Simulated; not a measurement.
# Ba2Fe2S2OF2: orbital moments and g values

What g values does Ba2Fe2S2OF2 have, along which axes, and how far do they hang on the level of theory?

Program: an electronic-structure code. Level of theory: DFT, PBE+U, plane-wave PAW, PAW set soft_2, collinear spin, scalar-relativistic. Results are calculated unless marked as measured.

## Step 1: The starting structure

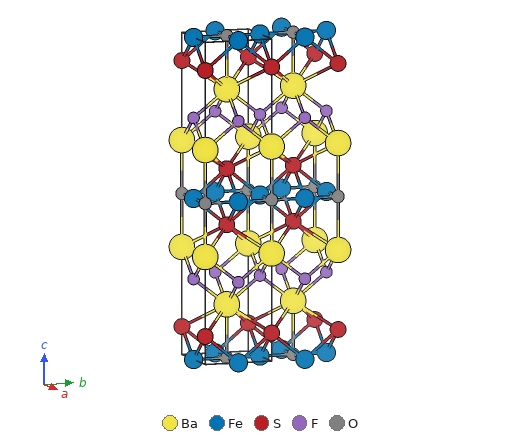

The cell as given, slightly off an axis (barium yellow, iron blue, sulfur red, fluorine purple, oxygen grey). 1×2×1 cells are drawn. This picture shows the conventional cell, with its axes. Some periodic images of atoms are drawn too.

The structure is an entry of the Crystallography Open Database.

The 2 Fe moments of the cell that is run start parallel. In a paramagnet exchange averages the ions' tensors into one line, which the cell's tensor stands for; it tells nothing where the spins pair up instead.

## Step 2: Ground state and spin-orbit pass

One collinear run gives the spin density, also at the nuclei; a second pass then couples the two spin channels by spin-orbit coupling for several directions of the moment, which gives orbital moments and direction energies. U = 4 eV on Fe is meant to offset the tendency of semilocal functionals to spread the spin.

File input.yaml:

```yaml
crystal:
  lattice:
    - [-2.061885, 2.061885, 9.54425]
    - [2.061885, -2.061885, 9.54425]
    - [2.061885, 2.061885, -9.54425]
  atoms:
    - { symbol: Ba, position: [0.33409, 0.33409, 0.0] }
    - { symbol: Ba, position: [0.66591, 0.66591, 0.0] }
    - { symbol: Fe, position: [0.5, 0.0, 0.5], spin: 4.0 }
    - { symbol: Fe, position: [0.0, 0.5, 0.5], spin: 4.0 }
    - { symbol: S, position: [0.9129, 0.9129, 0.0] }
    - { symbol: S, position: [0.0871, 0.0871, 0.0] }
    - { symbol: F, position: [0.75, 0.25, 0.5] }
    - { symbol: F, position: [0.25, 0.75, 0.5] }
    - { symbol: O, position: [0.5, 0.5, 0.0] }
magnetization:
  spin_polarized: true
kpoints:
  mp_grid: { grid: [6, 6, 6] }
scf:
  lower_state_search: "off"
  occupations: { method: fermi_dirac, width: 0.01 }
hamiltonian:
  xc: pbe
  hubbard: [{ species: Fe, l: d, u_eff: 4 }]
output:
  efg:
    contact_densities: true
    quadrupole_moments_barn: { Ba: 0.236, S: -0.0694, O: -0.02558 }
  forces: true
  eigenstates:
    nscf_kmesh: { grid: [6, 6, 6] }
    top_band: c78
    magnetocrystalline_anisotropy:
      directions:
# [... lines on directions and stored grids left out ...]
```

The run is started by

```console
$ dft run input.yaml --threads 2 --pin off --max-ram 5120MiB --backend cpu --events-out ev --progress --plain --runs-dir out
```

Numbers of over 12 decimals in the logs are rounded to 6 here.

The program printed:

```text
basis.fft_grid_basis auto: the FFT boxes are laid along the combinations [[1, -1, 0], [0, 1, 0], [1, 0, 1]] of the cell's own vectors, 5.832, 9.980 and 4.124 Å long. The dense box has 40×72×30 points. Along the cell's own vectors, as sized, it would have 72×72×72, 4.32 times as many. Of the 16 symmetry operations that the crystal satisfies within crystal.symmetry.tolerance (time reversal apart; of a slab, those that  [...]
[...]
Ba: output.efg is read without spin–orbit coupling, which moves field gradients at and beside such atoms by some per cent and up to a factor of two; PAW files take it under magnetization.noncollinear and magnetization.spin_orbit
Engine: dft, aarch64-unknown-linux-gnu
Pseudopotentials: kind: paw
Pseudopotential: Ba, paw, valence charge 10, recommended cutoff 420 eV (normal), Ba.paw
Pseudopotential: Fe, paw, valence charge 16, recommended cutoff 420 eV (normal), Fe.paw
Pseudopotential: S, paw, valence charge 6, recommended cutoff 420 eV (normal), S.paw
Pseudopotential: F, paw, valence charge 7, recommended cutoff 420 eV (normal), F.paw
Pseudopotential: O, paw, valence charge 6, recommended cutoff 420 eV (normal), O.paw
Functional definition: PBE
  parameter kappa = 0.804
  parameter beta = 0.066725
  exchange = pbe_x(kappa = kappa, mu = beta*pi^2/3)
  correlation = pbe_c(beta = beta)
Crystal: 9 atoms, lattice volume = 162.305 Å³
Basis set: ecut = 420 eV, 3179 PW (Γ), FFT grids on a1−a2, a2, a1+a3, exchange–correlation on 80×144×60 points (8 copies of the dense FFT grid, shifted against one another)
Bands: 56, of which v1, the nominal top of the filled ones, is band 42 counted from 1 (41 counted from 0)
Symmetry: 16 space group operations
Space group: I4/mmm (ITA 139), of the structure as read, at distance tolerance 5.5e-5 Å
Magnetic group: BNS 139.531 (UNI 1191), of the structure as read, at distance tolerance 5.5e-5 Å
k-points: 30 of 216
Non-local potential: Ba, projectors of the file, l = 0: 3, l = 1: 2, l = 2: 2, l = 3: 2
Non-local potential: Fe, projectors of the file, l = 0: 3, l = 1: 2, l = 2: 3, l = 3: 1
Non-local potential: S, projectors of the file, l = 0: 2, l = 1: 2, l = 2: 2
Non-local potential: F, projectors of the file, l = 0: 2, l = 1: 2, l = 2: 1
Non-local potential: O, projectors of the file, l = 0: 2, l = 1: 2, l = 2: 1
PAW form: soft (Blöchl's): semilocal exchange-correlation on the pseudo side does not see the compensation charge
PAW one-centre angular grid: Ba, 194 points (default); XC on 64 Gauss nodes
PAW one-centre angular grid: Fe, 590 points (default); XC on 64 Gauss nodes
PAW one-centre angular grid: S, 110 points (default); XC on 64 Gauss nodes
PAW one-centre angular grid: F, 110 points (default); XC on 64 Gauss nodes
PAW one-centre angular grid: O, 110 points (default); XC on 64 Gauss nodes
Initial density: superposition of atomic densities (chi_scale 0.1, normalization cell, long waves kept whole (reshape's long-wave potential 1.90 eV rms))
Starting moments: Σ|m| = 8 μB on 2 of 9 sites
Initial wavefunctions: pseudopotential atomic-orbital guess
Functional: x = pbe(κ = 0.804, μ = 0.219515), c = pbe(β = 0.066725)
SCF iter   1: F=—  HF=-24941.618321 eV  |F-HF|=—  |Δ(HF+E_count)|=         —  Δρ=4.27e-1 (↑2.53e-1 ↓4.27e-1)  dr2=1.85e3  dr2_m=3.53e1  M=0.663 μB ∫|m|=0.808 μB  β_m=0.30  ethr=3.10e-3  ⟨swp⟩=9.2  Hψ=16526  notcnv=0  defer=2
preconditioner: auto → Kerker (q_TF=auto, 2.445 Å⁻¹)  [metal: Δε(μ)=0.021 eV  Ē_g=12.552 eV  σ=0.010 eV  W_gap=0.49  n_scr=42 (ndim 8)  ℏωp=23.3 eV  f_vac=0.000  D(μ)=3.24/eV (n_scr^D=20)]
spin=Collinear: Kerker preconditioning applied to the charge; magnetization (m = ρ↑ − ρ↓) channel mixes plain (no charge-response kernel on spin).
SCF iter   2: F=—  HF=-24872.873185 eV  |F-HF|=—  |Δ(HF+E_count)|=    6.87e1  Δρ=1.34e-1 (↑1.34e-1 ↓1.28e-1)  dr2=7.25e1  dr2_m=1.81e-1  M=8.086 μB ∫|m|=8.300 μB  β_m=0.30  ethr=3.10e-3  ⟨swp⟩=4.9  Hψ=14436  notcnv=0  defer=472
preconditioner: auto → Resta (q_TF=auto, 2.445 Å⁻¹)  ε∞=4.8  [insulator: Δε(μ)=0.027 eV  Ē_g=11.575 eV  σ=0.010 eV  W_gap=0.58  n_scr=42 (ndim 8)  ℏωp=22.6 eV  f_vac=0.000  D(μ)=1.94/eV (n_scr^D=4)  ε∞_Penn≈4.8]
spin=Collinear: Resta preconditioning applied to the charge; magnetization (m = ρ↑ − ρ↓) channel mixes plain (no charge-response kernel on spin).
SCF iter   3: F=—  HF=-24857.449287 eV  |F-HF|=—  |Δ(HF+E_count)|=    1.54e1  Δρ=6.13e-2 (↑5.12e-2 ↓6.13e-2)  dr2=1.36e1  dr2_m=1.95e-1  M=8.000 μB ∫|m|=8.088 μB  β_m=0.30  ethr=3.10e-3  ⟨swp⟩=5.1  Hψ=8535  notcnv=0  defer=330
Mixer restart at iter 3: flushing history
spin-set hold released at iteration 3 (the charge has settled, or the pull on large starting moments outlasts its swing): the magnetisation degrees of freedom join the quasi-Newton model from the next iteration; the mixer history was flushed
SCF iter   4: F=—  HF=-24855.209422 eV  |F-HF|=—  |Δ(HF+E_count)|=    2.24e0  Δρ=2.88e-2 (↑1.73e-2 ↓2.88e-2)  dr2=3.15e0  dr2_m=2.07e-1  M=8.000 μB ∫|m|=8.040 μB  β_m=0.39  ethr=3.10e-3  ⟨swp⟩=3.2  Hψ=7176  notcnv=0  defer=356
SCF iter   5: F=—  HF=-24855.455600 eV  |F-HF|=—  |Δ(HF+E_count)|=   2.46e-1  Δρ=2.34e-2 (↑7.23e-3 ↓2.34e-2)  dr2=1.17e0  dr2_m=1.95e-1  M=8.000 μB ∫|m|=8.051 μB  β_m=0.70  ethr=3.10e-3  ⟨swp⟩=3.1  Hψ=6485  notcnv=0  defer=354
SCF iter   6: F=—  HF=-24856.239943 eV  |F-HF|=—  |Δ(HF+E_count)|=   7.84e-1  Δρ=9.17e-3 (↑5.72e-3 ↓9.17e-3)  dr2=2.57e-1  dr2_m=2.06e-2  M=8.000 μB ∫|m|=8.034 μB  β_m=0.80  ethr=1.40e-3  ⟨swp⟩=4.8  Hψ=6433  notcnv=0  defer=353
SCF iter   7: F=—  HF=-24856.245078 eV  |F-HF|=—  |Δ(HF+E_count)|=   5.14e-3  Δρ=6.07e-3 (↑3.76e-3 ↓6.07e-3)  dr2=7.37e-2  dr2_m=8.22e-3  M=8.000 μB ∫|m|=8.028 μB  β_m=0.67  ethr=3.06e-4  ⟨swp⟩=5.2  Hψ=7901  notcnv=0  defer=333
SCF iter   8: F=—  HF=-24856.261172 eV  |F-HF|=—  |Δ(HF+E_count)|=   1.61e-2  Δρ=1.67e-3 (↑9.31e-4 ↓1.67e-3)  dr2=8.65e-3  dr2_m=8.32e-4  M=8.000 μB ∫|m|=8.027 μB  β_m=0.84  ethr=8.78e-5  ⟨swp⟩=3.8  Hψ=6230  notcnv=0  defer=332
SCF iter   9: F=—  HF=-24856.269034 eV  |F-HF|=—  |Δ(HF+E_count)|=   7.86e-3  Δρ=1.14e-3 (↑1.11e-3 ↓1.14e-3)  dr2=6.34e-3  dr2_m=4.40e-5  M=8.000 μB ∫|m|=8.026 μB  β_m=0.67  ethr=1.03e-5  ⟨swp⟩=4.2  Hψ=6724  notcnv=0  defer=333
SCF iter  10: F=—  HF=-24856.268069 eV  |F-HF|=—  |Δ(HF+E_count)|=   9.65e-4  Δρ=3.22e-4 (↑1.15e-4 ↓3.22e-4)  dr2=1.67e-4  dr2_m=3.45e-5  M=8.000 μB ∫|m|=8.026 μB  β_m=0.84  ethr=7.55e-6  ⟨swp⟩=3.5  Hψ=6192  notcnv=0  defer=335
SCF iter  11: F=—  HF=-24856.268300 eV  |F-HF|=—  |Δ(HF+E_count)|=   2.30e-4  Δρ=1.06e-4 (↑3.36e-5 ↓1.06e-4)  dr2=1.49e-5  dr2_m=3.78e-6  M=8.000 μB ∫|m|=8.026 μB  β_m=0.92  ethr=1.98e-7  ⟨swp⟩=2.1  Hψ=5960  notcnv=0  defer=332
SCF iter  12: F=—  HF=-24856.268494 eV  |F-HF|=—  |Δ(HF+E_count)|=   1.94e-4  Δρ=5.79e-5 (↑2.43e-5 ↓5.79e-5)  dr2=3.13e-6  dr2_m=1.24e-6  M=8.000 μB ∫|m|=8.026 μB  β_m=0.96  ethr=1.78e-8  ⟨swp⟩=2.0  Hψ=5387  notcnv=0  defer=331
SCF iter  13: F=—  HF=-24856.268500 eV  |F-HF|=—  |Δ(HF+E_count)|=   6.17e-6  Δρ=2.44e-5 (↑2.02e-5 ↓2.44e-5)  dr2=1.65e-6  dr2_m=1.42e-7  M=8.000 μB ∫|m|=8.026 μB  β_m=0.97  ethr=3.72e-9  ⟨swp⟩=2.4  Hψ=5575  notcnv=0  defer=331
SCF iter  14: F=—  HF=-24856.268501 eV  |F-HF|=—  |Δ(HF+E_count)|=   8.35e-7  Δρ=1.84e-5 (↑1.60e-5 ↓1.84e-5)  dr2=1.21e-6  dr2_m=3.44e-8  M=8.000 μB ∫|m|=8.026 μB  β_m=0.93  ethr=1.97e-9  ⟨swp⟩=2.2  Hψ=5560  notcnv=0  defer=331
SCF iter  15: F=—  HF=-24856.268501 eV  |F-HF|=—  |Δ(HF+E_count)|=   2.10e-8  Δρ=5.38e-6 (↑4.55e-6 ↓5.38e-6)  dr2=1.01e-7  dr2_m=8.16e-9  M=8.000 μB ∫|m|=8.026 μB  β_m=0.92  ethr=1.44e-9  ⟨swp⟩=2.0  Hψ=5087  notcnv=0  defer=331
SCF iter  16: F=-24856.268501 eV  HF=-24856.268501 eV  |F-HF|=1.30e-8  |Δ(HF+E_count)|=   4.47e-8  Δρ=2.81e-6 (↑1.91e-6 ↓2.81e-6)  dr2=2.53e-8  dr2_m=1.00e-9  M=8.000 μB ∫|m|=8.026 μB  ethr=1.19e-10  ⟨swp⟩=19.5  Hψ=30056  notcnv=0
SCF 1 converged in 16 iterations: F = -24856.268501 eV  dr2 = 2.53e-8
  greatest PAW one-centre occupation: 1.004 electrons in one spin orbital (limit 2), on the Fe atom at site 3 (counted from 0), in its partial waves of l = 1
NSCF: frozen V_eff on 30 k-points
Magnetocrystalline anisotropy: 0 of 30 k-points coupled
Magnetocrystalline anisotropy: 30 of 30 k-points coupled
SCF converged after 16 iterations
Magnetization: 8.0000 μB (46.0000 up, 38.0000 down)
Absolute magnetization: 8.0256 μB (∫|ρ↑−ρ↓|, with the PAW one-centre terms)
Spin contamination: 0.0187 ħ² per cell (⟨S²⟩ above its minimum at these occupations)
Per-site moments (μB) at R_I (Å): [(0.00748343, 1.077871), (0.00748343, 1.077871), (3.343155, 0.850528), (3.343155, 0.850528), (0.121494, 1.092591), (0.121494, 1.092591), (0.00194253, 1.077871), (0.00194253, 1.077871), (0.199386, 0.850528)]
Free energy (F): -24856.268501 eV
Harris-Foulkes:  -24856.268501 eV  (|F-HF|=1.30e-8)
Internal energy: -24856.268501 eV  (E = F + TS)
E sigma→0 (E₀):  -24856.268501 eV
Fermi energy:    9.539621 eV
[...]
--- Forces (eV/Å), atoms counted from 1 ---
  atom   1  Ba    -0.00000000     0.00000000    -0.02124061
  atom   2  Ba     0.00000000    -0.00000000     0.02124061
  atom   3  Fe     0.00000000     0.00000000     0.00000000
  atom   4  Fe     0.00000000    -0.00000000    -0.00000000
  atom   5  S     -0.00000000    -0.00000000    -0.15523260
  atom   6  S      0.00000000     0.00000000     0.15523260
  atom   7  F     -0.00000000     0.00000000    -0.00000000
  atom   8  F      0.00000000     0.00000000     0.00000000
  atom   9  O      0.00000000    -0.00000000     0.00000000
  max |Σ_I F_I| component: 5.55e-17 eV/Å
--- PAW observables at the nuclei: V_zz in 10²¹ V/m², potentials from the cell's mean, atoms counted from 1 ---
[...]
atom   2  Ba V_zz =    -3.048731   η = 0.0000   by run symmetry: allowed   C_q = -17.3974 MHz
            electrostatic potential = -9624.439696 V   contact ρ = 2065458.758002 e/Å³   contact ρ_s (e/Å³): all electrons +0.551678, valence +0.534711
  atom   3  Fe V_zz =   +13.129824   η = 0.0581   by run symmetry: allowed
            electrostatic potential = -3204.589554 V   contact ρ = 100560.242746 e/Å³   contact ρ_s (e/Å³): all electrons -2.917752, valence +5.619115
  atom   4  Fe V_zz =   +13.129824   η = 0.0581   by run symmetry: allowed
            electrostatic potential = -3204.589554 V   contact ρ = 100560.242746 e/Å³   contact ρ_s (e/Å³): all electrons -2.917752, valence +5.619115
  atom   5  S  V_zz =    -2.941117   η = 0.0000   by run symmetry: allowed   C_q = +4.9354 MHz
            electrostatic potential = -1636.821300 V   contact ρ = 19766.134785 e/Å³   contact ρ_s (e/Å³): all electrons +1.447828, valence +1.460157
  atom   6  S  V_zz =    -2.941117   η = 0.0000   by run symmetry: allowed   C_q = +4.9354 MHz
            electrostatic potential = -1636.821300 V   contact ρ = 19766.134785 e/Å³   contact ρ_s (e/Å³): all electrons +1.447828, valence +1.460157
[...]
atom   9  O  V_zz =    -4.670918   η = 0.0000   by run symmetry: allowed   C_q = +2.8891 MHz
            electrostatic potential = -624.919630 V   contact ρ = 2157.168627 e/Å³   contact ρ_s (e/Å³): all electrons +1.852489, valence +2.118764
--- Band table (eV; the first three rows and the last of 60) ---
[...]
Occupation matrices written to <dir>
```

Run time: 2.5 min. Hardware: 2 threads of Arm Neoverse V2, shared host; peak memory 1.2 GiB.

The cell carries 8.00 μB, S = 2 on each ion. Fe (atom 4) has 2 O at 2.06 Å round it and 3.34 μB in its sphere.

The spin-orbit pass, by direction of the magnetisation (its table summed over the atoms):

```csv
direction,energy (meV),orbital moment (μB),on atom 3 (μB)
[1 0 0],0.0000,0.1757,0.1027
[0 1 0],0.0000,0.1757,0.0732
[0 0 1],1.6995,0.1413,0.0688
[1 1 0],0.0008,0.1757,0.0879
[1 0 1],0.8573,0.1584,0.0857
[0 1 1],0.8573,0.1584,0.0709
[1 1 1],0.5736,0.1641,0.0815
```

With g(n) = 2.0023 + L(n)/S, L and S summed over the cell's ions (S = 4), fitted to a symmetric tensor and averaged over the point group, the principal values are:

```csv
g,axis x,axis y,axis z
2.0376,0.00,0.00,1.00
2.0463,0.00,1.00,0.00
2.0463,1.00,0.00,0.00
```

One ion alone (atom 3, its own sphere) gives 2.037, 2.039, 2.054. The cell's tensor averages over ions whose axes differ and adds the ligands' share.

The direction energies per ion, fitted to a tensor and divided by S(S − 1/2), give D = +2.28 cm⁻¹ (+68.5 GHz).

Isotropic hyperfine couplings from the spin density at the nuclei:

```csv
atom,nucleus,atoms with this value,A_iso (MHz)
9,¹⁷O,1,-41.6
5,³³S,2,18.4
3,⁵⁷Fe,2,-15.6
1,¹³⁷Ba,2,10.2
7,¹⁹F,2,2.1
```

The ion's own value rests on core polarisation and comes out too small in this program at this level.

## Step 3: Cost against result

No level is known beforehand to be right for these quantities, so the functional, U and numerical settings are varied. All functionals run on PAW datasets made for PBE. Left out: PBE, where the moment isn't a whole number.

Times are on 2 threads of Arm Neoverse V2, shared host.

```csv
run,mesh,time,moment (μB),g₁,g₂,g₃,D (MHz),A_iso ⁵⁷Fe (MHz),A_iso ¹⁷O (MHz)
PBE+U Fe 4 eV,6×6×6,2.5 min,4.00,2.0376,2.0463,2.0463,68491,-15.6,-41.6
PBE+U Fe 5.5 eV,6×6×6,2.7 min,4.00,2.0372,2.0475,2.0475,68744,-15.4,-38.5
"PBE+U Fe 4 eV, 50 % more empty bands",6×6×6,2.8 min,4.00,2.0375,2.0461,2.0461,68229,-15.6,-41.6
PBEsol+U Fe 4 eV,6×6×6,2.6 min,4.00,2.0520,2.0554,2.0554,58215,-16.7,-40.4
```

## Step 4: What came out

```yaml
spin: S = 2 on Fe, 2 O at 2.06 Å
g: ⊥ 2.0463, ∥ 2.0376
d: +2.28 cm⁻¹ (+68.5 GHz)
a_iso_on_o_atom_9: -41.6 MHz (¹⁷O)
a_iso_on_s_atom_5: 18.4 MHz (³³S)
a_iso_on_fe_atom_3: -15.6 MHz (⁵⁷Fe)
a_iso_on_ba_atom_1: 10.2 MHz (¹³⁷Ba)
```

**Reading.** As a paramagnet of local spins, Ba2Fe2S2OF2 has S = 2 on each ion and g = ⊥ 2.0463, ∥ 2.0376, with D = +2.28 cm⁻¹ (+68.5 GHz) (PBE+U Fe 4 eV); the run puts the contact coupling on Fe at -16 MHz. The shift is positive: in a shell more than half full the orbital moment adds to the spin. D > 0: the spin prefers the plane across the main axis. The mean g shift is +0.041 at U = 4 eV and +0.042 at U = 5.5 eV. The run with 50 % more empty bands moves g by 0.0002. Over the levels the principal g values move by up to 0.0148. Over the levels whose D holds up it spans +1.94 cm⁻¹ (+58.2 GHz) to +2.29 cm⁻¹ (+68.7 GHz). Orbital moments are counted in the atomic spheres alone. The contact coupling of a d ion comes from core polarisation, which the runs underestimate, at times by more than half, by the functional and perhaps by the program's treatment of the core; the orbital part of the hyperfine coupling isn't included. Contact couplings are scalar-relativistic, without spin-orbit terms, which matters on the heavy nuclei. The parallel pattern is a device, not a claim about the crystal's order. In it the couplings also hold the fields sent by neighbouring ions, which cancel in part in other patterns, so they aren't those of a dilute ion. In a concentrated magnet the direction energies also hold anisotropic exchange.

[Logs are printed without paths, hosts, clocks, repeated set-up lines and the standing remarks that a program may print on its own settings, such as how far it seeks lower states.]

[Hosts, paths, dates, database ids (printed as entryN), source tags and the programs' standing remarks are cut or masked in the printed files.]

[A later check with an all-electron program, on Mn²⁺ in one crystal, gave about the same coupling, so for Mn the shortfall against experiment is probably not the program's treatment of the core; other ions were not checked so.]
